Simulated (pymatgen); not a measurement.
# SrRh₂As₂: powder lines of still and of vibrating atoms

SrRh₂As₂ in the monoclinic space group C2/m, with a = 5.703 Å, b = 5.703 Å, c = 6.770 Å and β = 114.7° (computed by DFT). The lines were computed for Co Kα radiation (1.7903 Å) by kinematic theory, once with the atoms at rest and then with B factors that average 0.39 Å², 0.77 Å² and 1.55 Å². Each pattern is scaled to its strongest line; the right panel compares each line with its height for atoms at rest, relative to the line at the lowest angle.

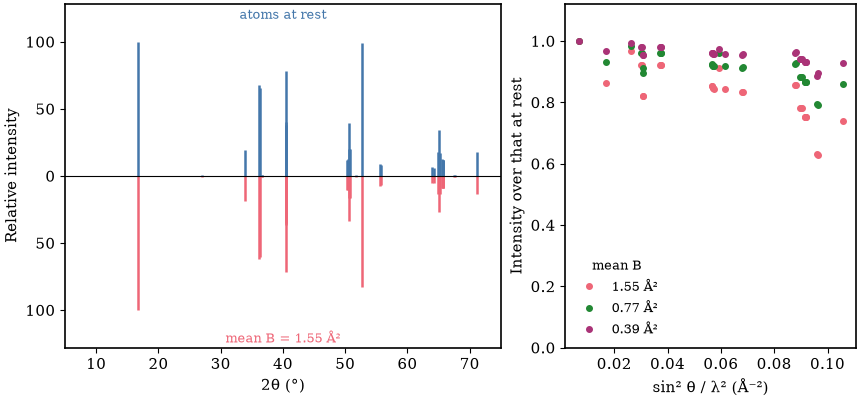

Thermal motion leaves every line where it is and weakens it by exp(−2B sin² θ/λ²), the more the higher the angle. (004) at 71.17°, the line at the highest angle that all runs share, keeps 74 % of its intensity when B averages 1.55 Å², measured against (001) at 16.73°. The formula with that mean B gives 74 %. The run says nothing on whether this crystal structure is the stable one.

Run times and hardware (pymatgen, X-ray powder pattern, SrAs2Rh2):

| hardware | runs | wall time |
| --- | --- | --- |
| 1 thread of Arm Neoverse N1, overloaded host | 1 | 13 s |
| 1 thread of Arm Neoverse N1, shared host | 3 | 6.5 to 9 s each |
